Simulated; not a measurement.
# KBr: a relaxation

Aim: relax the cell and atoms of KBr.

Program: an electronic-structure code. Level of theory: DFT PBEsol, scalar-relativistic, plane waves, PAW. These are calculated values, not measurements.

### Step 1. The structure to begin with

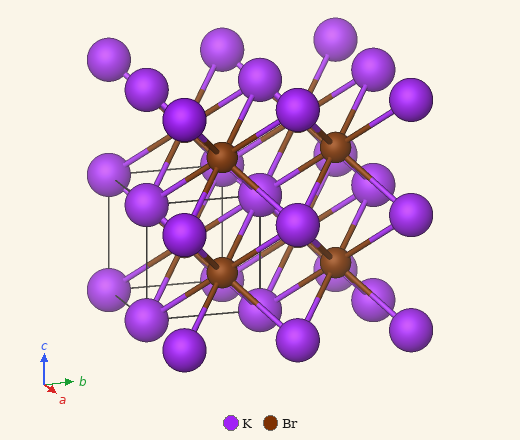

The starting structure, seen slightly off an axis (potassium purple, bromine brown). 2×2×2 cells are drawn. Atoms on the faces are drawn again on the opposite ones.

Structure file:

```cif
data_structure
_symmetry_space_group_name_H-M 'Pm-3m'
_symmetry_Int_Tables_number 221
_cell_length_a 4.0435
_cell_length_b 4.0435
_cell_length_c 4.0435
_cell_angle_alpha 90.000
_cell_angle_beta 90.000
_cell_angle_gamma 90.000
_cell_volume 66.11
loop_
_atom_site_label
_atom_site_type_symbol
_atom_site_symmetry_multiplicity
_atom_site_Wyckoff_symbol
_atom_site_fract_x
_atom_site_fract_y
_atom_site_fract_z
_atom_site_occupancy
K1 K 1 a 0.00000 0.00000 0.00000 1
Br1 Br 1 b 0.50000 0.50000 0.50000 1
```

The structure comes from the Materials Project (structure only).

### Step 2. A first look at the start

Contents of input.yaml:

```yaml
crystal:
  lattice:
    - [4.043499, 0.0, 0.0]
    - [0.0, 4.043499, 0.0]
    - [0.0, 0.0, 4.043499]
  atoms:
    - { symbol: K, position: [0.0, 0.0, 0.0] }
    - { symbol: Br, position: [0.5, 0.5, 0.5] }
basis:
  ecutwfc: 420
kpoints:
  mp_grid: { grid: [4, 4, 4] }
hamiltonian:
  xc: pbesol
scf:
  occupations: { method: gaussian, width: 0.1 }
output:
  forces: true
  stress: true
  eigenvalues: true
```

Command:

```sh
$ dft run input.yaml --threads 4 --pin off --max-ram 9216MiB --backend cpu --events-out ev --progress --plain --runs-dir out
```

Log, shortened:

```text
Warning: RAYON_NUM_THREADS=4 ignored (pool sized by the plan → 4); use --threads N
[...]
Pseudopotentials: kind: paw
Pseudopotential: K, paw, valence charge 9, recommended cutoff 420 eV (normal), K.paw
Pseudopotential: Br, paw, valence charge 7, recommended cutoff 420 eV (normal), Br.paw
Functional definition: PBEsol
[...]
Crystal: 2 atoms, lattice volume = 66.111 Å³
Basis set: ecut = 420 eV, 1309 PW (Γ), exchange–correlation on 60×60×60 points (8 copies of the dense FFT grid, shifted against one another)
Bands: 12, of which v1, the nominal top of the filled ones, is band 8 counted from 1 (7 counted from 0)
Symmetry: 48 space group operations
Space group: Pm-3m (ITA 221), of the structure as read, at distance tolerance 4.0e-5 Å
k-points: 10 of 64
[...]
SCF iter   1: F=—  HF=-4255.862351 eV  |F-HF|=—  |Δ(HF+E_count)|=         —  Δρ=2.19e-3  dr2=3.96e-3  ethr=1.77e-3  ⟨swp⟩=6.3  Hψ=778  notcnv=0
[...]
SCF iter   6: F=-4255.861373 eV  HF=-4255.861373 eV  |F-HF|=0.00e0  |Δ(HF+E_count)|=   4.75e-9  Δρ=2.18e-7  dr2=8.13e-12  ethr=1.11e-11  ⟨swp⟩=2.6  Hψ=537  notcnv=0
[...]
SCF converged after 6 iterations
Free energy (F): -4255.861373 eV
[...]
E sigma→0 (E₀):  -4255.861373 eV
Fermi energy:    4.056657 eV
[...]
--- Forces (eV/Å), atoms counted from 1 ---
  atom   1  K     -0.00000000     0.00000000     0.00000000
  atom   2  Br     0.00000000     0.00000000     0.00000000
[...]
--- Stress (GPa, compression-positive) ---
       -1.208285       0.000000       0.000000
        0.000000      -1.208285       0.000000
        0.000000       0.000000      -1.208285
  P = ⅓ Tr σ = -1.2083 GPa (-12.083 kbar)
--- Band table (eV; the first three rows and the last of 10) ---
  k-point 0: bands = ["-26.2821", "-10.5941", "-9.7726", "-9.7726", "-9.7726", "1.9381", "1.9381", "1.9381", "5.9074", "7.9531", "7.9531", "11.8081"]
[...]
```

Wall time 0.78 s (4 threads of Arm Neoverse V2, shared host); peak memory 0.28 GiB.

The probe gives pressure -1.2 GPa, largest force 0.00 eV/Å, gap on this mesh 3.70 eV. By this gap the next run takes a mesh of 6×6×6 and a smearing of 0.02 eV.

### Step 3. Full relaxation

input.yaml: that of step 2 with these lines changed.

```diff
@@ -11,3 +11,3 @@
 kpoints:
-  mp_grid: { grid: [4, 4, 4] }
+  mp_grid: { grid: [6, 6, 6] }
 hamiltonian:
@@ -15,3 +15,3 @@
 scf:
-  occupations: { method: gaussian, width: 0.1 }
+  occupations: { method: gaussian, width: 0.02 }
 output:
@@ -20 +20,6 @@
   eigenvalues: true
+relax:
+  adjacent_minimum: "off"
+  f_tol: 0.005
+  max_steps: 80
+  cell: { stress_tol: 0.05 }
```

Command:

```sh
$ dft run input.yaml --threads 4 --pin off --max-ram 9216MiB --backend cpu --events-out ev --progress --plain --runs-dir out
```

Log:

```text
Warning: RAYON_NUM_THREADS=4 ignored (pool sized by the plan → 4); use --threads N
Engine: dft, aarch64-unknown-linux-gnu
Pseudopotentials: kind: paw
Pseudopotential: K, paw, valence charge 9, recommended cutoff 420 eV (normal), K.paw
Pseudopotential: Br, paw, valence charge 7, recommended cutoff 420 eV (normal), Br.paw
Functional definition: PBEsol
  exchange = pbesol_x
  correlation = pbesol_c
Crystal: 2 atoms, lattice volume = 66.111 Å³
Basis set: ecut = 420 eV, 1309 PW (Γ), exchange–correlation on 60×60×60 points (8 copies of the dense FFT grid, shifted against one another)
Bands: 12, of which v1, the nominal top of the filled ones, is band 8 counted from 1 (7 counted from 0)
Symmetry: 48 space group operations
Space group: Pm-3m (ITA 221), of the structure as read, at distance tolerance 4.0e-5 Å
k-points: 20 of 216
Non-local potential: K, projectors of the file, l = 0: 3, l = 1: 2, l = 2: 2
Non-local potential: Br, projectors of the file, l = 0: 2, l = 1: 2, l = 2: 2
PAW form: soft (Blöchl's): semilocal exchange-correlation on the pseudo side does not see the compensation charge
PAW frozen core: K, regenerated for the run's functional, and the local potential with it (the file was generated under x = pbe(κ = 0.804, μ = 0.2195149727645171), c = pbe(β = 0.06672455060314922))
PAW frozen core: Br, regenerated for the run's functional, and the local potential with it (the file was generated under x = pbe(κ = 0.804, μ = 0.2195149727645171), c = pbe(β = 0.06672455060314922))
PAW one-centre angular grid: K, 110 points (default); XC on 64 Gauss nodes
PAW one-centre angular grid: Br, 110 points (default); XC on 64 Gauss nodes
Initial density: superposition of atomic densities (neutral atoms: chi_scale 0, normalization atom), corrected by the library's trained network
Initial wavefunctions: pseudopotential atomic-orbital guess
Functional: x = pbesol(κ = 0.804, μ = 0.12345679012345678), c = pbesol(β = 0.046)
SCF iter   1: F=—  HF=-4255.866876 eV  |F-HF|=—  |Δ(HF+E_count)|=         —  Δρ=2.26e-3  dr2=4.51e-3  ethr=1.77e-3  ⟨swp⟩=7.2  Hψ=1651  notcnv=0
preconditioner: auto → none  [insulator: Δε(μ)=3.672 eV  Ē_g=14.537 eV  σ=0.020 eV  W_gap=1.00  n_scr=6 (ndim 8)  ℏωp=17.1 eV  f_vac=0.009  D(μ)=0.00/eV (n_scr^D=0)  ε∞_Penn≈2.4]
SCF iter   2: F=—  HF=-4255.865674 eV  |F-HF|=—  |Δ(HF+E_count)|=   1.20e-3  Δρ=8.70e-4  dr2=2.92e-4  ethr=2.82e-5  ⟨swp⟩=2.5  Hψ=619  notcnv=0
SCF iter   3: F=—  HF=-4255.865745 eV  |F-HF|=—  |Δ(HF+E_count)|=   7.10e-5  Δρ=2.89e-4  dr2=3.07e-5  ethr=1.82e-6  ⟨swp⟩=2.0  Hψ=348  notcnv=0
SCF iter   4: F=—  HF=-4255.865759 eV  |F-HF|=—  |Δ(HF+E_count)|=   1.41e-5  Δρ=2.98e-5  dr2=4.87e-7  ethr=1.92e-7  ⟨swp⟩=2.0  Hψ=303  notcnv=0
iter 5 did not close the SCF: its close was put off for the readings that it lacked (scf_convergence_deferred on its scf_iter line)
SCF iter   5: F=-4255.865759 eV  HF=-4255.865759 eV  |F-HF|=2.81e-8  |Δ(HF+E_count)|=   1.91e-7  Δρ=6.75e-6  dr2=1.34e-8  ethr=3.04e-9  ⟨swp⟩=2.0  Hψ=395  notcnv=0
SCF iter   6: F=-4255.865759 eV  HF=-4255.865759 eV  |F-HF|=3.03e-10  |Δ(HF+E_count)|=   3.30e-8  Δρ=8.58e-7  dr2=4.74e-10  ethr=8.38e-11  ⟨swp⟩=2.4  Hψ=867  notcnv=0
SCF 1 converged in 6 iterations: F = -4255.865759 eV  dr2 = 4.74e-10
relax step   1: F+E_penalty+E_count = -4255.86575886 eV  Δ(F+E_penalty+E_count) = +0.000e0 eV  max|allowed force component| = 3.764e-30 eV/Å  Δτ_max = 0.0000 Å  P = -1.246 GPa  Ω = 66.111 Å³  (6 SCF iters, dr2 threshold 1.00e-7 eV, accepted)
Crystal: 2 atoms, lattice volume = 64.072 Å³
Basis set: ecut = 420 eV, 1237 PW (Γ), exchange–correlation on 60×60×60 points (8 copies of the dense FFT grid, shifted against one another)
Initial density: handed on by an earlier stage of this run
Initial wavefunctions: those handed on with the density
iter 1 solved again at ethr=4.02e-6 eV; its pass at ethr=3.10e-3 eV (dr2=6.43e-4 eV) is discarded
SCF iter   1: F=—  HF=-4255.879577 eV  |F-HF|=—  |Δ(HF+E_count)|=         —  Δρ=6.79e-4  dr2=8.51e-4  ethr=4.02e-6  ⟨swp⟩=2.0  Hψ=1866  notcnv=0
preconditioner: auto → none  [insulator: Δε(μ)=3.764 eV  Ē_g=14.619 eV  σ=0.020 eV  W_gap=1.00  n_scr=6 (ndim 8)  ℏωp=17.4 eV  f_vac=0.002  D(μ)=0.00/eV (n_scr^D=0)  ε∞_Penn≈2.4]
SCF iter   2: F=—  HF=-4255.879204 eV  |F-HF|=—  |Δ(HF+E_count)|=   3.73e-4  Δρ=3.19e-4  dr2=5.50e-5  ethr=4.02e-6  ⟨swp⟩=2.2  Hψ=448  notcnv=0
SCF iter   3: F=—  HF=-4255.879190 eV  |F-HF|=—  |Δ(HF+E_count)|=   1.40e-5  Δρ=1.27e-4  dr2=8.84e-6  ethr=3.44e-7  ⟨swp⟩=2.0  Hψ=380  notcnv=0
SCF iter   4: F=—  HF=-4255.879189 eV  |F-HF|=—  |Δ(HF+E_count)|=   1.46e-7  Δρ=5.12e-5  dr2=1.82e-6  ethr=5.53e-8  ⟨swp⟩=1.6  Hψ=263  notcnv=0
SCF iter   5: F=-4255.879189 eV  HF=-4255.879189 eV  |F-HF|=5.47e-9  |Δ(HF+E_count)|=   2.34e-7  Δρ=1.24e-5  dr2=9.14e-8  ethr=1.25e-9  ⟨swp⟩=3.0  Hψ=1035  notcnv=0
SCF 2 converged in 5 iterations: F = -4255.879189 eV  dr2 = 9.14e-8
relax step   2: F+E_penalty+E_count = -4255.87918926 eV  Δ(F+E_penalty+E_count) = -1.343e-2 eV  max|allowed force component| = 1.167e-30 eV/Å  Δτ_max = 0.0000 Å  P = -0.837 GPa  Ω = 64.072 Å³  energy of the carried Pulay correction = +9.307e-5 eV  (5 SCF iters, dr2 threshold 2.00e-7 eV, accepted)
Crystal: 2 atoms, lattice volume = 60.265 Å³
Basis set: ecut = 420 eV, 1189 PW (Γ), exchange–correlation on 60×60×60 points (8 copies of the dense FFT grid, shifted against one another)
iter 1 solved again at ethr=1.59e-5 eV; its pass at ethr=3.10e-3 eV (dr2=2.54e-3 eV) is discarded
SCF iter   1: F=—  HF=-4255.889113 eV  |F-HF|=—  |Δ(HF+E_count)|=         —  Δρ=1.28e-3  dr2=2.74e-3  ethr=1.59e-5  ⟨swp⟩=2.0  Hψ=1958  notcnv=0
preconditioner: auto → none  [insulator: Δε(μ)=3.932 eV  Ē_g=14.744 eV  σ=0.020 eV  W_gap=1.00  n_scr=6 (ndim 8)  ℏωp=17.9 eV  f_vac=0.000  D(μ)=0.00/eV (n_scr^D=0)  ε∞_Penn≈2.5]
SCF iter   2: F=—  HF=-4255.887909 eV  |F-HF|=—  |Δ(HF+E_count)|=   1.20e-3  Δρ=6.01e-4  dr2=1.77e-4  ethr=1.59e-5  ⟨swp⟩=2.5  Hψ=458  notcnv=0
SCF iter   3: F=—  HF=-4255.887873 eV  |F-HF|=—  |Δ(HF+E_count)|=   3.65e-5  Δρ=2.44e-4  dr2=2.90e-5  ethr=1.11e-6  ⟨swp⟩=2.0  Hψ=380  notcnv=0
SCF iter   4: F=—  HF=-4255.887872 eV  |F-HF|=—  |Δ(HF+E_count)|=   1.71e-7  Δρ=7.48e-5  dr2=3.44e-6  ethr=1.82e-7  ⟨swp⟩=2.0  Hψ=367  notcnv=0
SCF iter   5: F=-4255.887872 eV  HF=-4255.887872 eV  |F-HF|=5.56e-8  |Δ(HF+E_count)|=   7.44e-8  Δρ=1.44e-5  dr2=1.08e-7  ethr=1.25e-9  ⟨swp⟩=4.2  Hψ=1334  notcnv=0
SCF 3 converged in 5 iterations: F = -4255.887872 eV  dr2 = 1.08e-7
relax step   3: F+E_penalty+E_count = -4255.88787246 eV  Δ(F+E_penalty+E_count) = -8.683e-3 eV  max|allowed force component| = 4.930e-31 eV/Å  Δτ_max = 0.0000 Å  P = +0.185 GPa  Ω = 60.265 Å³  energy of the carried Pulay correction = +2.749e-4 eV  (5 SCF iters, dr2 threshold 2.00e-7 eV, accepted)
Crystal: 2 atoms, lattice volume = 60.831 Å³
Basis set: ecut = 420 eV, 1213 PW (Γ), exchange–correlation on 60×60×60 points (8 copies of the dense FFT grid, shifted against one another)
iter 1 solved again at ethr=3.25e-7 eV; its pass at ethr=3.10e-3 eV (dr2=5.20e-5 eV) is discarded
SCF iter   1: F=—  HF=-4255.888213 eV  |F-HF|=—  |Δ(HF+E_count)|=         —  Δρ=1.91e-4  dr2=6.18e-5  ethr=3.25e-7  ⟨swp⟩=2.6  Hψ=1801  notcnv=0
preconditioner: auto → none  [insulator: Δε(μ)=3.970 eV  Ē_g=14.734 eV  σ=0.020 eV  W_gap=1.00  n_scr=6 (ndim 8)  ℏωp=17.8 eV  f_vac=0.001  D(μ)=0.00/eV (n_scr^D=0)  ε∞_Penn≈2.5]
SCF iter   2: F=—  HF=-4255.888183 eV  |F-HF|=—  |Δ(HF+E_count)|=   2.95e-5  Δρ=8.68e-5  dr2=3.80e-6  ethr=3.25e-7  ⟨swp⟩=2.2  Hψ=368  notcnv=0
SCF iter   3: F=—  HF=-4255.888182 eV  |F-HF|=—  |Δ(HF+E_count)|=   9.11e-7  Δρ=3.43e-5  dr2=6.04e-7  ethr=2.37e-8  ⟨swp⟩=2.1  Hψ=374  notcnv=0
SCF iter   4: F=-4255.888182 eV  HF=-4255.888182 eV  |F-HF|=3.73e-9  |Δ(HF+E_count)|=   6.86e-8  Δρ=3.71e-6  dr2=7.71e-9  ethr=5.34e-10  ⟨swp⟩=3.1  Hψ=974  notcnv=0
SCF 4 converged in 4 iterations: F = -4255.888182 eV  dr2 = 7.71e-9
relax step   4: F+E_penalty+E_count = -4255.88818237 eV  Δ(F+E_penalty+E_count) = -3.099e-4 eV  max|allowed force component| = 2.786e-30 eV/Å  Δτ_max = 0.0000 Å  P = +0.008 GPa  Ω = 60.831 Å³  energy of the carried Pulay correction = +2.472e-4 eV  (4 SCF iters, dr2 threshold 8.54e-8 eV, accepted)
Basis set: ecut = 420 eV, 1213 PW (Γ), exchange–correlation on 54×54×54 points (8 copies of the dense FFT grid, shifted against one another)
Initial wavefunctions: pseudopotential atomic-orbital guess (no wavefunctions were taken with the density)
iter 1 solved again at ethr=3.28e-7 eV; its pass at ethr=3.10e-3 eV (dr2=5.25e-5 eV) is discarded
SCF iter   1: F=—  HF=-4255.887887 eV  |F-HF|=—  |Δ(HF+E_count)|=         —  Δρ=4.07e-5  dr2=1.44e-7  ethr=3.28e-7  ⟨swp⟩=3.1  Hψ=2324  notcnv=0
preconditioner: auto → none  [insulator: Δε(μ)=3.961 eV  Ē_g=14.733 eV  σ=0.020 eV  W_gap=1.00  n_scr=6 (ndim 8)  ℏωp=17.8 eV  f_vac=0.000  D(μ)=0.00/eV (n_scr^D=0)  ε∞_Penn≈2.5]
SCF iter   2: F=—  HF=-4255.887888 eV  |F-HF|=—  |Δ(HF+E_count)|=   8.33e-7  Δρ=2.07e-5  dr2=3.68e-8  ethr=8.97e-10  ⟨swp⟩=2.2  Hψ=406  notcnv=0
SCF iter   3: F=—  HF=-4255.887888 eV  |F-HF|=—  |Δ(HF+E_count)|=   1.70e-7  Δρ=1.34e-6  dr2=1.69e-9  ethr=2.30e-10  ⟨swp⟩=2.0  Hψ=380  notcnv=0
SCF iter   4: F=—  HF=-4255.887888 eV  |F-HF|=—  |Δ(HF+E_count)|=  5.87e-10  Δρ=4.52e-7  dr2=3.32e-11  ethr=1.06e-11  ⟨swp⟩=2.0  Hψ=316  notcnv=0
SCF iter   5: F=-4255.887888 eV  HF=-4255.887888 eV  |F-HF|=9.09e-13  |Δ(HF+E_count)|=  4.82e-11  Δρ=7.58e-8  dr2=1.58e-12  ethr=1.00e-12  ⟨swp⟩=6.2  Hψ=1087  notcnv=0
SCF 5 converged in 5 iterations: F = -4255.887888 eV  dr2 = 1.58e-12
relax step   5: F+E_penalty+E_count = -4255.88788800 eV  Δ(F+E_penalty+E_count) = +2.944e-4 eV  max|allowed force component| = 3.188e-30 eV/Å  Δτ_max = 0.0000 Å  P = +0.010 GPa  Ω = 60.831 Å³  stress off target by 1.02e-2 GPa  SCF on the basis re-selected at this cell (its energy is not comparable with the rows above)  (5 SCF iters)
basis re-selected at this cell: Δ(F+E_penalty+E_count) = +2.944e-4 eV, ΔP = +0.002 GPa vs the last step (what re-selecting the basis moved, of the pressure what is left beyond the Pulay correction that the steps carried, after the strain that the cell walked since its last selection, with what the two solves' SCF thresholds leave and, on support functions, any second-order correction that the steps lacked; it is no measure of the basis error at this ecutwfc). The dense FFT grid was sized anew with the basis: this SCF ran on 27×27×27 points, the steps before it on 30×30×30, so part of this shift can come from that change (see relax.cell in the input reference). This SCF's stress stands 1.02e-2 GPa from its target on what of the cell is left free (relax.cell.stress_tol is 5.00e-2 GPa) and its largest allowed force component is 3.19e-30 eV/Å (relax.f_tol is 5.00e-3 eV/Å): within both
SCF converged after 5 iterations
Free energy (F): -4255.887888 eV
Harris-Foulkes:  -4255.887888 eV  (|F-HF|=9.09e-13)
Internal energy: -4255.887888 eV  (E = F + TS)
E sigma→0 (E₀):  -4255.887888 eV
Fermi energy:    4.868931 eV
--- Per-component energies (eV) ---
  E_band       = -113.814456
  E_kinetic    = 388.055615
  E_local      = -738.712347  (includes V_loc(G=0)·N_el)
  E_nonlocal   = 84.045016
  E_hartree    = 231.209693
  E_xc         = -395.921668
  E_vxc        = -268.698686  (∫ρ·V_xc dr)
  E_paw        = -2964.541603  (= ΣΔE_a)
  E_vpaw       = -40.923413  (= ΣTr[D̂ρ^β])
  E_aug_tail   = -0.000003  (compensation charges beyond the density's cutoff)
  E_ewald      = -860.222746
  E_core_change = 0.200155  (= ΣΔE_core)
  E_smearing   = -0.000000  (= −TS)
  E_closure    = -0.000000  (closes the sum)
  Σ components = -4255.887888   (vs F -4255.887888, Δ=0.00e0)
--- Forces (eV/Å), atoms counted from 1 ---
  atom   1  K      0.00000000     0.00000000     0.00000000
  atom   2  Br    -0.00000000    -0.00000000     0.00000000
  max |Σ_I F_I| component: 6.77e-30 eV/Å
--- Stress (GPa, compression-positive) ---
        0.010157      -0.000000      -0.000000
       -0.000000       0.010157       0.000000
       -0.000000       0.000000       0.010157
  P = ⅓ Tr σ = 0.0102 GPa (0.102 kbar)
--- Band table (eV; the first three rows and the last of 20) ---
  k-point 0: bands = ["-25.4814", "-10.0902", "-8.9659", "-8.9659", "-8.9659", "2.5955", "2.5955", "2.5955", "6.8493", "8.5175", "8.5175", "12.6637"]
  k-point 1: bands = ["-25.4776", "-10.1278", "-8.9590", "-8.9590", "-8.9233", "1.9572", "2.5984", "2.5984", "7.5176", "8.7450", "9.1781", "12.5811"]
  k-point 2: bands = ["-25.4699", "-10.2041", "-8.9450", "-8.9450", "-8.8313", "1.0219", "2.6031", "2.6031", "8.7216", "9.3829", "10.4699", "12.5700"]
  k-point 19: bands = ["-25.4386", "-9.6249", "-9.1110", "-9.1110", "-9.1110", "1.2167", "1.2167", "1.2167", "10.3273", "10.3273", "10.3273", "12.5476"]
--- Relaxed structure (4 steps of the walk, 4 accepted, 1 SCFs on fresh bases) ---
  F+E_penalty+E_count = -4255.88788800 eV   max|allowed force component| = 3.188e-30 eV/Å   (the final SCF, on the basis selected at the relaxed cell)
  cell:  # Å, volume = 60.8315 Å³
    - [3.9328691038959414, -5.737666292653641e-34, -2.8888949165808538e-34]
    - [-5.737666292653641e-34, 3.932869103895942, 0.0]
    - [-2.8888949165808538e-34, 0.0, 3.932869103895942]
  atoms:
    - { symbol: K, position: [6.434446986835036e-86, -6.077822341809944e-36, -5.953785151152217e-36] }
    - { symbol: Br, position: [0.49999999999999994, 0.5, 0.5] }
```

Run time: 1.7 s. Hardware: 4 threads of Arm Neoverse V2, shared host; peak memory 0.31 GiB.

The steps of the relaxation:

| step | E - E(step 1) (eV/cell) | largest force component (eV/Å) | pressure (GPa) | volume (Å³) |
| --- | --- | --- | --- | --- |
| 1 | 0.0000 | 0.0000 | -1.25 | 66.11 |
| 2 | -0.0134 | 0.0000 | -0.84 | 64.07 |
| 3 | -0.0221 | 0.0000 | 0.18 | 60.27 |
| 4 | -0.0224 | 0.0000 | 0.01 | 60.83 |
| 5 | -0.0221 | 0.0000 | 0.01 | 60.83 |

Step 1 is the start. Step 5 repeats the geometry before it on a plane-wave basis chosen anew for that cell, so its energy need not be comparable with the rows above.

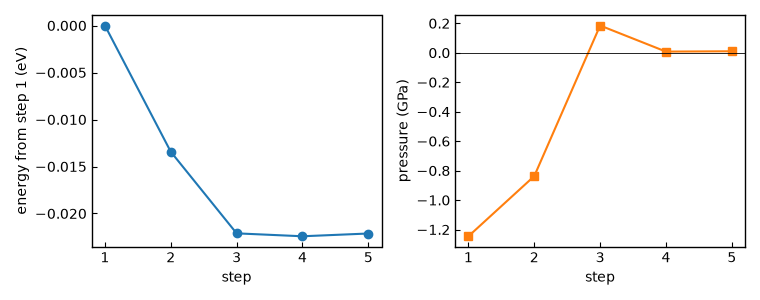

Energy and pressure along the relaxation.

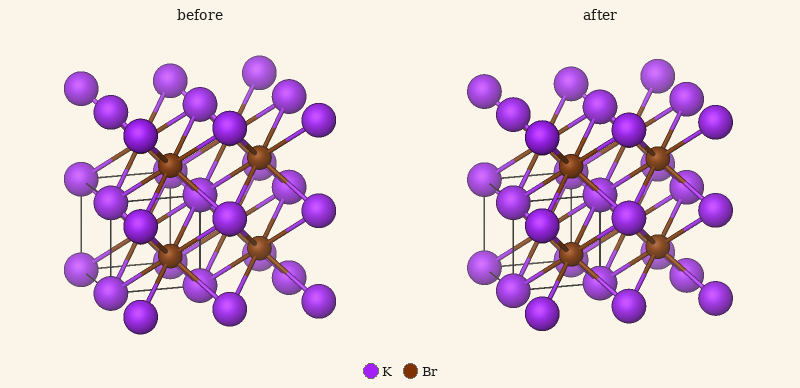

The structure before (left) and after (right) the relaxation, drawn at the same scale.

|  | before | after | change |
| --- | --- | --- | --- |
| a (Å) | 4.043 | 3.933 | -2.7 % |
| b (Å) | 4.043 | 3.933 | -2.7 % |
| c (Å) | 4.043 | 3.933 | -2.7 % |
| volume (Å³/atom) | 33.06 | 30.42 | -8.0 % |
| shortest distance (Å) | 3.502 | 3.406 | -2.7 % |
| space group (0.01 Å) | Pm-3m | Pm-3m | same |

The run keeps the 48 symmetry operations of the start, so it could not have lowered the symmetry.

### Step 4. Changed: mp_grid.grid [3, 3, 3], lower_state_search off

Contents of input.yaml:

```yaml
crystal:
  lattice:
    - [3.9328691039, 0.0, 0.0]
    - [0.0, 3.9328691039, 0.0]
    - [0.0, 0.0, 3.9328691039]
  atoms:
    - { symbol: K, position: [0.0, 0.0, 0.0] }
    - { symbol: Br, position: [0.5, 0.5, 0.5] }
basis:
  ecutwfc: 420
kpoints:
  mp_grid: { grid: [3, 3, 3] }
hamiltonian:
  xc: pbesol
scf:
  occupations: { method: gaussian, width: 0.02 }
  lower_state_search: "off"
output:
  forces: true
  eigenvalues: true
  stress: true
```

Command:

```sh
$ dft run input.yaml --threads 4 --pin off --max-ram 9216MiB --backend cpu --events-out ev --progress --plain --runs-dir out
```

Log, shortened:

```text
Warning: RAYON_NUM_THREADS=4 ignored (pool sized by the plan → 4); use --threads N
[...]
Pseudopotentials: kind: paw
Pseudopotential: K, paw, valence charge 9, recommended cutoff 420 eV (normal), K.paw
Pseudopotential: Br, paw, valence charge 7, recommended cutoff 420 eV (normal), Br.paw
Functional definition: PBEsol
[...]
Crystal: 2 atoms, lattice volume = 60.831 Å³
Basis set: ecut = 420 eV, 1213 PW (Γ), exchange–correlation on 54×54×54 points (8 copies of the dense FFT grid, shifted against one another)
Bands: 12, of which v1, the nominal top of the filled ones, is band 8 counted from 1 (7 counted from 0)
Symmetry: 48 space group operations
Space group: Pm-3m (ITA 221), of the structure as read, at distance tolerance 3.9e-5 Å
k-points: 4 of 27
[...]
SCF iter   1: F=—  HF=-4255.850711 eV  |F-HF|=—  |Δ(HF+E_count)|=         —  Δρ=2.07e-3  dr2=2.49e-3  ethr=1.77e-3  ⟨swp⟩=6.2  Hψ=304  notcnv=0
[...]
SCF iter   6: F=-4255.849950 eV  HF=-4255.849950 eV  |F-HF|=8.99e-9  |Δ(HF+E_count)|=   2.93e-8  Δρ=4.12e-6  dr2=1.30e-8  ethr=6.25e-10  ⟨swp⟩=6.0  Hψ=264  notcnv=0
[...]
SCF converged after 6 iterations
Free energy (F): -4255.849950 eV
[...]
E sigma→0 (E₀):  -4255.849950 eV
Fermi energy:    4.823434 eV
[...]
--- Forces (eV/Å), atoms counted from 1 ---
  atom   1  K     -0.00000000     0.00000000    -0.00000000
  atom   2  Br     0.00000000     0.00000000     0.00000000
[...]
--- Stress (GPa, compression-positive) ---
        0.283705       0.000000       0.000000
        0.000000       0.283705       0.000000
        0.000000       0.000000       0.283705
  P = ⅓ Tr σ = 0.2837 GPa (2.837 kbar)
--- Band table (eV) ---
  k-point 0: bands = ["-25.4940", "-10.0555", "-8.9779", "-8.9779", "-8.9779", "2.6232", "2.6232", "2.6232", "6.8598", "8.5228", "8.5228", "12.6583"]
[...]
```

Wall time 0.26 s (4 threads of Arm Neoverse V2, shared host); peak memory 0.26 GiB.

| run | ending | energy change | pressure (GPa) | gap (eV) | force (eV/Å) | cycles | time |
| --- | --- | --- | --- | --- | --- | --- | --- |
| step 3 | converged | 0 | 0.0 | 3.96 | 0.00 | - | 1.7 s |
| variant | converged | +19.0 meV/atom | 0.3 | 4.07 | 0.00 | 6 | 0.26 s |

Changing the k-point mesh and search for lower states moves the energy by +19.0 meV/atom, and the gap on the mesh goes from 3.96 to 4.07 eV. A gap read on a mesh depends on which points the mesh holds, and a coarse mesh shifts the density too.

(Continued in part 2 of 2.)
